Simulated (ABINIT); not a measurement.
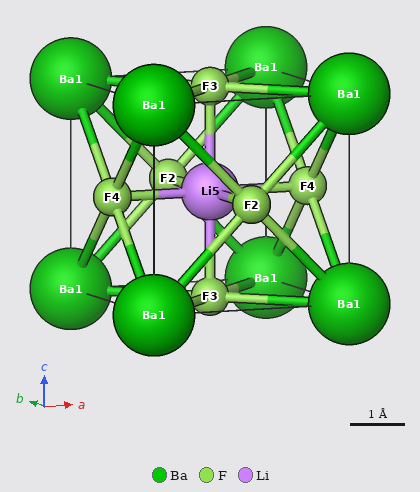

Figure 1. The structure (ball-and-stick view of the cell of the calculation, seen slightly off an axis; atoms are numbered from 1 in the order of the input).

Effective mass calculation of BaLiF₃ (part 1 of 3)

The run: effective mass calculation of BaLiF₃ (Pm-3m, 5 atoms in the cell). Method and program: Kohn-Sham DFT of a periodic cell, PBE, spin-orbit coupling, JTH PAW PBE v2.0, no spin polarisation (ABINIT 10.8.3).

The structure derives from a Materials Project entry.

The input:
```
ndtset 3

pp_dirpath "./"
pseudos "Ba.GGA_PBE-JTH.xml, F.GGA_PBE-JTH.xml, Li.GGA_PBE-JTH.xml"

acell 3*1.0 Angstrom
rprim
     3.9885816400     0.0000000000     0.0000000000
     0.0000000000     3.9885816400     0.0000000000
     0.0000000000     0.0000000000     3.9885816400
ntypat 3
znucl 56 9 3
natom 5
typat 1 2 2 2 3
xred
            0.0            0.0            0.0
            1/2            0.0            1/2
            1/2            1/2            0.0
            0.0            1/2            1/2
            1/2            1/2            1/2

ecut 19.0
pawecutdg 38.0
pawxcdev 0

ixc 11

occopt 1

nspinor 2
nspden 1
pawspnorb 1

nstep 80
diemac 6.0

iomode 3
prteig 0
prtebands 0

kptopt1 4
ngkpt1 5 5 5
nshiftk1 1
shiftk1 0.0 0.0 0.0
nband1 34
tolvrs1 1.0e-11
prtden1 1
prtwf1 0

kptopt2 0
nkpt2 1
kpt2
  0.0 0.0 0.0
istwfk2 1*1
nband2 42
getden2 1
kptopt3 0
nkpt3 1
kpt3
  0.0 0.0 0.0
istwfk3 1*1
nband3 42
getden3 1

iscf2 -2
nbdbuf2 2
tolwfr2 1.0e-20
nstep2 200

iscf3 -3
getwfk3 2
rfelfd3 2
rfdir3 1 1 1
nqpt3 1
qpt3 0.0 0.0 0.0
tolwfr3 1.0e-20
nbdbuf3 2
nstep3 200
efmas3 1
efmas_bands3 31 38
efmas_calc_dirs3 1
efmas_n_dirs3 5
efmas_dirs3
  1 0 0
  0 1 0
  0 0 1
  1 1 0
  1 1 1
efmas_ntheta3 60
prtwf3 0
prtden3 0
prtpot3 0
```

Run on 1 thread of Arm Neoverse V2, 24 GiB of memory available, shared host.

Run as:
```bash
abinit run.abi > log 2>&1
```

What the program printed:
```
.Version 10.8.3 of ABINIT
 DATASET    1 : space group P4 3 2 (#207); Bravais cP (primitive cubic)
================================================================================
 Values of the parameters that define the memory need for DATASET  1.
     intxc =       0    ionmov =       0      iscf =      17    lmnmax =      18
     lnmax =       6     mgfft =      30  mpssoang =       3    mqgrid =    3001
     natom =       5  nloc_mem =       2    nspden =       1   nspinor =       2
    nsppol =       1      nsym =      24    n1xccc =       1    ntypat =       3
    occopt =       1   xclevel =       2
       mpw =        1743          nfft =       27000          nkpt =          10
 PAW method is used; the additional fine FFT grid is defined by:
   mgfftf=        45    nfftf =     91125
================================================================================
================================================================================

 DATASET    2 : space group P4 3 2 (#207); Bravais cP (primitive cubic)
================================================================================
 Values of the parameters that define the memory need for DATASET  2.
     intxc =       0    ionmov =       0      iscf =      -2    lmnmax =      18
     lnmax =       6     mgfft =      30  mpssoang =       3    mqgrid =    3001
     natom =       5  nloc_mem =       2    nspden =       1   nspinor =       2
    nsppol =       1      nsym =      24    n1xccc =       1    ntypat =       3
    occopt =       1   xclevel =       2
       mpw =        1743          nfft =       27000          nkpt =           1
 PAW method is used; the additional fine FFT grid is defined by:
   mgfftf=        45    nfftf =     91125
================================================================================
================================================================================

 DATASET    3 : space group P4 3 2 (#207); Bravais cP (primitive cubic)
================================================================================
 Values of the parameters that define the memory need for DATASET  3 (RF).
     intxc =       0      iscf =      -3    lmnmax =      18     lnmax =       6
     mgfft =      30  mpssoang =       3    mqgrid =    3001     natom =       5
  nloc_mem =       2    nspden =       1   nspinor =       2    nsppol =       1
      nsym =      24    n1xccc =       1    ntypat =       3    occopt =       1
   xclevel =       2
      nfft =       27000          nkpt =           1
================================================================================
================================================================================

--------------------------------------------------------------------------------
------------- Echo of variables that govern the present computation ------------
--------------------------------------------------------------------------------
 -outvars: echo values of preprocessed input variables --------
            acell      1.8897261259E+00  1.8897261259E+00  1.8897261259E+00 Bohr
              amu      1.37327000E+02  1.89984032E+01  6.94100000E+00
           diemac      6.00000000E+00
             ecut      1.90000000E+01 Hartree
           getden1          0
           getden2          1
           getden3          1
           getwfk1          0
           getwfk2          0
           getwfk3          2
             iscf1         17
             iscf2         -2
             iscf3         -3
              ixc          11
           jdtset        1    2    3
           kptopt1          4
           kptopt2          0
           kptopt3          0
         kptrlatt        5    0    0      0    5    0      0    0    5
          kptrlen1     3.76866347E+01
          kptrlen2     3.00000000E+01
          kptrlen3     3.00000000E+01
            natom           5
            nband1         34
            nband2         42
            nband3         42
           nbdbuf1          0
           nbdbuf2          2
           nbdbuf3          2
           ndtset           3
            ngfft          30      30      30
          ngfftdg          45      45      45
             nkpt1         10
             nkpt2          1
             nkpt3          1
             nqpt1          0
             nqpt2          0
             nqpt3          1
          nspinor           2
            nstep1         80
            nstep2        200
            nstep3        200
             nsym          24
           ntypat           3
        optdriver1          0
        optdriver2          0
        optdriver3          1
        pawcpxocc           2
        pawecutdg      3.80000000E+01 Hartree
        pawspnorb           1
         pawxcdev           0
           prtden1          1
           prtden2          1
           prtden3          0
        prtebands           0
           prteig           0
            prtwf1          0
            prtwf2          1
            prtwf3          0
           rfelfd1          0
           rfelfd2          0
           rfelfd3          2
            rprim      3.9885816400E+00  0.0000000000E+00  0.0000000000E+00
                       0.0000000000E+00  3.9885816400E+00  0.0000000000E+00
                       0.0000000000E+00  0.0000000000E+00  3.9885816400E+00
           shiftk1     0.00000000E+00  0.00000000E+00  0.00000000E+00
           shiftk2     5.00000000E-01  5.00000000E-01  5.00000000E-01
           shiftk3     5.00000000E-01  5.00000000E-01  5.00000000E-01
          spgroup         207
           tolvrs1     1.00000000E-11
           tolvrs2     0.00000000E+00
           tolvrs3     0.00000000E+00
           tolwfr1     0.00000000E+00
           tolwfr2     1.00000000E-20
           tolwfr3     1.00000000E-20
            typat      1  2  2  2  3
           useylm           1
           xangst      0.0000000000E+00  0.0000000000E+00  0.0000000000E+00
                       1.9942908200E+00  0.0000000000E+00  1.9942908200E+00
                       1.9942908200E+00  1.9942908200E+00  0.0000000000E+00
                       0.0000000000E+00  1.9942908200E+00  1.9942908200E+00
                       1.9942908200E+00  1.9942908200E+00  1.9942908200E+00
            xcart      0.0000000000E+00  0.0000000000E+00  0.0000000000E+00
                       3.7686634652E+00  0.0000000000E+00  3.7686634652E+00
                       3.7686634652E+00  3.7686634652E+00  0.0000000000E+00
                       0.0000000000E+00  3.7686634652E+00  3.7686634652E+00
                       3.7686634652E+00  3.7686634652E+00  3.7686634652E+00
             xred      0.0000000000E+00  0.0000000000E+00  0.0000000000E+00
                       5.0000000000E-01  0.0000000000E+00  5.0000000000E-01
                       5.0000000000E-01  5.0000000000E-01  0.0000000000E+00
                       0.0000000000E+00  5.0000000000E-01  5.0000000000E-01
                       5.0000000000E-01  5.0000000000E-01  5.0000000000E-01
            znucl       56.00000    9.00000    3.00000

================================================================================

 chkinp: Checking input parameters for consistency, jdtset=   1.

 chkinp: Checking input parameters for consistency, jdtset=   2.

 chkinp: Checking input parameters for consistency, jdtset=   3.

================================================================================
== DATASET  1 ==================================================================

--- !DatasetInfo
iteration_state: {dtset: 1, }
dimensions: {natom: 5, nkpt: 10, mband: 34, nsppol: 1, nspinor: 2, nspden: 1, mpw: 1743, }
cutoff_energies: {ecut:  19.0, pawecutdg:  38.0, }
electrons: {nelect:   3.40000000E+01, charge:   0.00000000E+00, occopt:   1.00000000E+00, tsmear:   1.00000000E-02, }
meta: {optdriver: 0, ionmov: 0, optcell: 0, iscf: 17, paral_kgb: 0, }
...

 Exchange-correlation functional for the present dataset will be:
  GGA: Perdew-Burke-Ernzerhof functional - ixc=11
  J.P.Perdew, K.Burke, M.Ernzerhof, PRL 77, 3865 (1996)

 Real(R)+Recip(G) space primitive vectors, cartesian coordinates (Bohr,Bohr^-1):
 R(1)=  7.5373269  0.0000000  0.0000000  G(1)=  0.1326730  0.0000000  0.0000000
 R(2)=  0.0000000  7.5373269  0.0000000  G(2)=  0.0000000  0.1326730  0.0000000
 R(3)=  0.0000000  0.0000000  7.5373269  G(3)=  0.0000000  0.0000000  0.1326730
 Unit cell volume ucvol=  4.2820532E+02 bohr^3
 Angles (23,13,12)=  9.00000000E+01  9.00000000E+01  9.00000000E+01 degrees

 Coarse grid specifications (used for wave-functions):

 getcut: wavevector=  0.0000  0.0000  0.0000  ngfft=  30  30  30
         ecut(hartree)=     19.000   => boxcut(ratio)=   2.02844

 Fine grid specifications (used for densities):

 getcut: wavevector=  0.0000  0.0000  0.0000  ngfft=  45  45  45
         ecut(hartree)=     38.000   => boxcut(ratio)=   2.10367

--- Pseudopotential description ------------------------------------------------
- pspini: atom type   1  psp file is ./Ba.GGA_PBE-JTH.xml
 Pseudopotential format is: paw10
 basis_size (lnmax)=  6 (lmn_size= 18), orbitals=   0   0   1   1   2   2
 Spheres core radius: rc_sph= 2.31518568
 Shapefunction is SIN type: shapef(r)=[sin(pi*r/rshp)/(pi*r/rshp)]**2
 Radius for shape functions =  1.90897922
 Compensation charge density is not taken into account in XC energy/potential

- pspini: atom type   2  psp file is ./F.GGA_PBE-JTH.xml
 Pseudopotential format is: paw10
 basis_size (lnmax)=  4 (lmn_size=  8), orbitals=   0   0   1   1
 Spheres core radius: rc_sph= 1.40288605
 Shapefunction is SIN type: shapef(r)=[sin(pi*r/rshp)/(pi*r/rshp)]**2
 Radius for shape functions =  1.20455331
 Compensation charge density is not taken into account in XC energy/potential

- pspini: atom type   3  psp file is ./Li.GGA_PBE-JTH.xml
 Pseudopotential format is: paw10
 basis_size (lnmax)=  5 (lmn_size=  9), orbitals=   0   0   0   1   1
 Spheres core radius: rc_sph= 1.60264751
 Shapefunction is BESSEL type: shapef(r,l)=aa(1,l)*jl(q(1,l)*r)+aa(2,l)*jl(q(2,l)*r)
 Radius for shape functions =  1.30023672
 Compensation charge density is not taken into account in XC energy/potential

   2.87486811E+03                                ecore*ucvol(ha*bohr**3)
--------------------------------------------------------------------------------

================================================================================

--- !BeginCycle
iteration_state: {dtset: 1, }
solver: {iscf: 17, nstep: 80, nline: 4, wfoptalg: 10, }
tolerances: {tolvrs: 1.00E-11, }
...

     iter   Etot(hartree)      deltaE(h)  residm     nres2
 ETOT  1  -106.68954440848    -1.067E+02 2.055E+00 1.446E+01
 ETOT  2  -106.92348196716    -2.339E-01 6.028E-04 7.122E+00
 ETOT  3  -106.91542047923     8.061E-03 6.976E-05 6.453E-01
 ETOT  4  -106.91444867251     9.718E-04 8.210E-05 1.476E-01
 ETOT  5  -106.91424982414     1.988E-04 3.117E-06 3.257E-03
 ETOT  6  -106.91425241025    -2.586E-06 2.013E-07 2.035E-04
 ETOT  7  -106.91425215520     2.551E-07 5.929E-08 3.302E-05
 ETOT  8  -106.91425220027    -4.507E-08 4.393E-09 1.667E-06
 ETOT  9  -106.91425219902     1.249E-09 1.809E-10 7.655E-08
 ETOT 10  -106.91425219897     5.795E-11 1.074E-11 2.112E-09
 ETOT 11  -106.91425219896     4.221E-12 7.457E-13 8.842E-11
 ETOT 12  -106.91425219897    -4.675E-12 1.400E-14 8.140E-12

 At SCF step   12       nres2   =  8.14E-12 < tolvrs=  1.00E-11 =>converged.

 Cartesian components of stress tensor (hartree/bohr^3)
  sigma(1 1)= -6.19938890E-05  sigma(3 2)=  0.00000000E+00
  sigma(2 2)= -6.19938890E-05  sigma(3 1)=  0.00000000E+00
  sigma(3 3)= -6.19938890E-05  sigma(2 1)=  0.00000000E+00

--- !ResultsGS
iteration_state: {dtset: 1, }
comment   : Summary of ground state results
lattice_vectors:
- [  7.5373269,   0.0000000,   0.0000000, ]
- [  0.0000000,   7.5373269,   0.0000000, ]
- [  0.0000000,   0.0000000,   7.5373269, ]
lattice_lengths: [   7.53733,    7.53733,    7.53733, ]
lattice_angles: [ 90.000,  90.000,  90.000, ] # degrees, (23, 13, 12)
lattice_volume:   4.2820532E+02
convergence: {deltae: -4.675E-12, res2:  8.140E-12, residm:  1.400E-14, diffor: null, }
etotal    :  -1.06914252E+02
entropy   :   0.00000000E+00
fermie    :  -1.08928667E-02
cartesian_stress_tensor: # hartree/bohr^3
- [ -6.19938890E-05,   0.00000000E+00,   0.00000000E+00, ]
- [  0.00000000E+00,  -6.19938890E-05,   0.00000000E+00, ]
- [  0.00000000E+00,   0.00000000E+00,  -6.19938890E-05, ]
pressure_GPa:   1.8239E+00
xred      :
- [  0.0000E+00,   0.0000E+00,   0.0000E+00, Ba]
- [  5.0000E-01,   0.0000E+00,   5.0000E-01,  F]
- [  5.0000E-01,   5.0000E-01,   0.0000E+00,  F]
- [  0.0000E+00,   5.0000E-01,   5.0000E-01,  F]
- [  5.0000E-01,   5.0000E-01,   5.0000E-01, Li]
cartesian_forces: # hartree/bohr
- [ -0.00000000E+00,  -0.00000000E+00,  -0.00000000E+00, ]
- [ -0.00000000E+00,  -0.00000000E+00,  -0.00000000E+00, ]
- [ -0.00000000E+00,  -0.00000000E+00,  -0.00000000E+00, ]
- [ -0.00000000E+00,  -0.00000000E+00,  -0.00000000E+00, ]
- [ -0.00000000E+00,  -0.00000000E+00,  -0.00000000E+00, ]
force_length_stats: {min:   0.00000000E+00, max:   0.00000000E+00, mean:   0.00000000E+00, }
...

 Integrated electronic density in atomic spheres:
```

Cost: the ABINIT run behind this (5 atoms in its input) took 57 s of wall time on one thread of Arm Neoverse V2. The machine was shared with other jobs, which can slow a run.
